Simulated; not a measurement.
# Cost against accuracy in the optics of PtS2, part 2 of 2

Settings are changed, step by step, from a base run on PtS2.

DFT, LDA, plane-wave PAW, default files, scalar-relativistic, independent-particle optical response without local fields.

So far. Step 6 (Scissors of 1.6 eV): ε∞ goes from 18.7 to 12.2, the least direct gap goes from 1.02 to 2.62 eV, the onset goes from 1.02 to 2.62 eV and the main peak goes from 1.67 to 3.27 eV, at about the same cost.

### 7. Scissors of 2 eV

input.yaml reads:

```yaml
crystal:
  lattice:
    - [3.5432, 0.0, 0.0]
    - [-1.7716, 3.0685012107, 0.0]
    - [0.0, 0.0, 5.0388]
  atoms:
    - { symbol: Pt, position: [0.0, 0.0, 0.0] }
    - { symbol: S, position: [0.6666666667, 0.3333333333, 0.773] }
    - { symbol: S, position: [0.3333333333, 0.6666666667, 0.227] }
kpoints:
  mp_grid: { grid: [8, 8, 5] }
scf:
  occupations: { method: fixed }
hamiltonian:
  xc: lda
  pseudopotentials: { kind: paw }
output:
  optics:
    e_range: [0, 14]
    de: 0.05
    sigma: 0.1
    scissors: 2.0
    nscf_kmesh: { grid: [12, 12, 6] }
    bands: { spectra_wanted_up_to: 14 }
```

On the command line:

```
$ dft run input.yaml --threads 4 --pin off --max-ram 8192MiB --backend cpu --events-out ev --progress --plain --runs-dir out
```

Numbers of over 12 decimals in the logs are rounded to 6 here.

The program printed:

```text
[...]
Crystal: 3 atoms, lattice volume = 54.783 Å³
Basis set: ecut = 420 eV, 1043 PW (Γ)
Bands: 19, of which v1, the nominal top of the filled ones, is band 15 counted from 1 (14 counted from 0)
[...]
k-points: 40 of 320
[...]
SCF 1 converged in 10 iterations: F = -13985.302559 eV  dr2 = 3.03e-13
[...]
SCF converged after 10 iterations
Free energy (F): -13985.302559 eV
[...]
Fermi energy:    10.688737 eV
[...]
(head of the table of spectra)
# eps_inf(xx yy zz) = 12.774850 12.774850 8.468013
# eps_inf_bands = all
# eps_inf_summed_bands(xx yy zz) = 12.641233 12.641233 8.324251
# eps_inf_completed(xx yy zz) = 12.774850 12.774850 8.468013
# k_sum = mesh_cells
# eps2_relative_error = 0.0029
# eps_inf_relative_error = 0.0039
# f_sum_n_eff(xx yy zz) = 19.400745 19.400745 18.901709 of n_electrons = 30.000000
# f_sum_n_eff_momentum_only(xx yy zz) = 19.669777 19.669777 19.273122
# n_bands = 32
# n_bands_set_by = photon_energy
# valid_up_to_ev = 19.339053
# evaluated_top_ev = 123.750000
# all_electron_strengths = true
# band_completion = completed
# lanczos_steps = 7
# wanted_up_to_ev = 14.000000
# change_inside_cells = 0.0003 (estimated)
```

Run time: 47 s. Hardware: 4 threads of AMD EPYC (Zen 3), shared host; peak memory 1 GiB.

This step gave:

```
electronic dielectric constant ε∞, mean over x, y and z (by symmetry where fewer were run)                                                          : 11.34
absorption onset, first axis (α over 10⁴ cm⁻¹, or the direct gap if that lies higher)                                                               : 3.021 eV
main peak of Im epsilon, first axis                                                                                                                 : 3.674 eV
photocurrent from vertical transitions in a film 500 nm thick on a perfect mirror (two passes), AM1.5G, no front reflection, all carriers collected : 1.751 mA/cm²
least direct gap on the mesh                                                                                                                        : 3.021 eV
bands summed                                                                                                                                        : 32
spectra valid up to                                                                                                                                 : 19.34 eV
electrons in the f-sum                                                                                                                              : 19.40
```

The Im ε, E ∥ x or y has structure finer than the step of the table below, so its rows give means over 1 eV, whole bins alone (the curve runs from 0 to 14 eV). Peaks (eV: height): base run 1.6: 28.1, 2.2: 27.7, 7.8: 8.59; scissors of 2 eV 3.6: 28.1, 4.2: 27.7, 9.8: 8.59.

The runs together, line E ∥ x or y. Im ε, E ∥ x or y against photon energy; means over each step:

| photon energy (eV) | base run | scissors of 2 eV |
| --- | --- | --- |
| 1 | 3.88 | 0 |
| 2 | 24.8 | 0 |
| 3 | 20.1 | 3.88 |
| 4 | 11.0 | 24.8 |
| 5 | 4.93 | 20.1 |
| 6 | 5.39 | 11.0 |
| 7 | 7.55 | 4.93 |
| 8 | 7.77 | 5.39 |
| 9 | 4.07 | 7.55 |
| 10 | 2.75 | 7.77 |
| 11 | 3.35 | 4.07 |
| 12 | 4.34 | 2.75 |
| 13 | 3.54 | 3.35 |

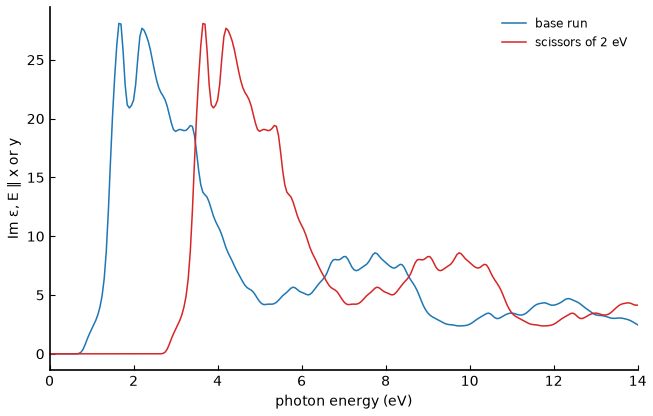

Im ε, E ∥ x or y against photon energy.

ε∞ goes from 18.7 to 11.3, the least direct gap goes from 1.02 to 3.02 eV, the onset goes from 1.02 to 3.02 eV and the main peak goes from 1.67 to 3.67 eV, at about the same cost.

### 8. Cost and result

Times are for 4 threads of AMD EPYC (Zen 3), shared host. Results by setting:

```csv
no.,run,"absorption onset, first axis (α over 10⁴ cm⁻¹, or the direct gap if that lies higher) (eV)","main peak of Im epsilon, first axis (eV)","electronic dielectric constant ε∞, mean over x, y and z (by symmetry where fewer were run)",time,memory (GiB)
1,spectrum,1.021,1.674,18.67,56 s,1.0
2,scissors of 0.4 eV,1.421,2.074,16.27,51 s,1.0
3,scissors of 0.8 eV,1.821,2.474,14.55,52 s,1.0
4,scissors of 1.2 eV,2.221,2.874,13.24,50 s,1.0
5,scissors of 1.6 eV,2.621,3.274,12.20,52 s,1.0
6,scissors of 2 eV,3.021,3.674,11.34,47 s,1.0
```

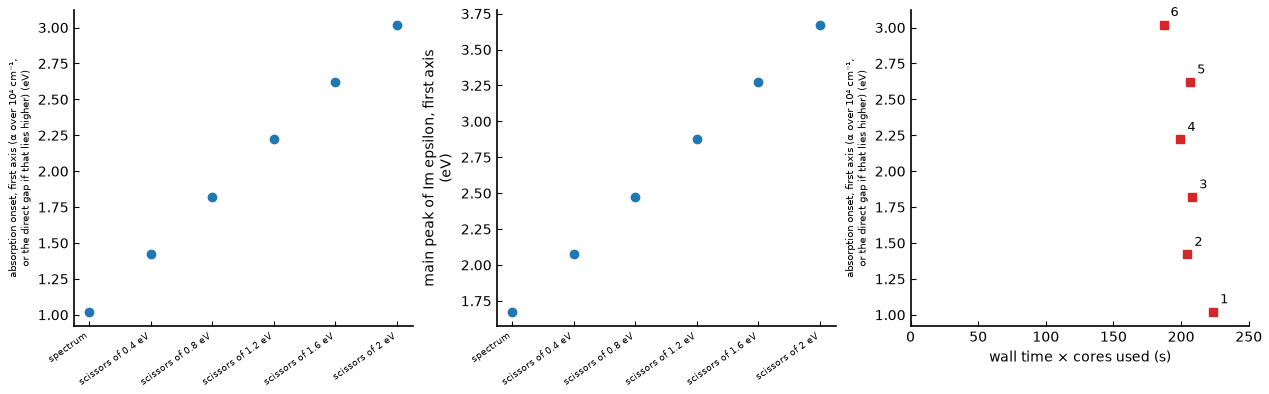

The series as plots; the last panel sets the first result against cost, with the runs numbered as in the table.

### 9. Outcome

| Item | Value |
| --- | --- |
| electronic dielectric constant ε∞, mean over x, y and z (by symmetry where fewer were run) (independent particles) | 18.7 |
| absorption onset, first axis (α over 10⁴ cm⁻¹, or the direct gap if that lies higher) | 1.02 eV |
| main peak of Im epsilon, first axis | 1.67 eV |
| photocurrent from vertical transitions in a film 500 nm thick on a perfect mirror (two passes), AM1.5G, no front reflection, all carriers collected | 46.7 mA/cm² |

**Reading.** ε∞ moves most in “scissors of 2 eV” (-39 %), “scissors of 1.6 eV” (-35 %) and “scissors of 1.2 eV” (-29 %). Lines 0.1 eV wide carry a tail of absorption under the direct gap, past the threshold already at 0.88 eV. Across the runs of step 8 the absorption onset, first axis (α over 10⁴ cm⁻¹, or the direct gap if that lies higher) runs from 1.02 eV (spectrum) to 3.02 eV (scissors of 2 eV). Excitons and phonon-assisted transitions are missing, and so are local fields; LDA gaps are as a rule too small, which pulls the onset down and ε∞ up. In the base run ε includes the program's bounded estimate of what the bands above those summed add. Spin-orbit coupling is left out although heavy atoms are present.

[Logs are printed without paths, hosts, clocks, repeated set-up lines and the standing remarks that a program may print on its own settings, such as how far it seeks lower states.]

[Hosts, paths, dates, database ids (printed as entryN), source tags and the programs' standing remarks are cut or masked in the printed files.]
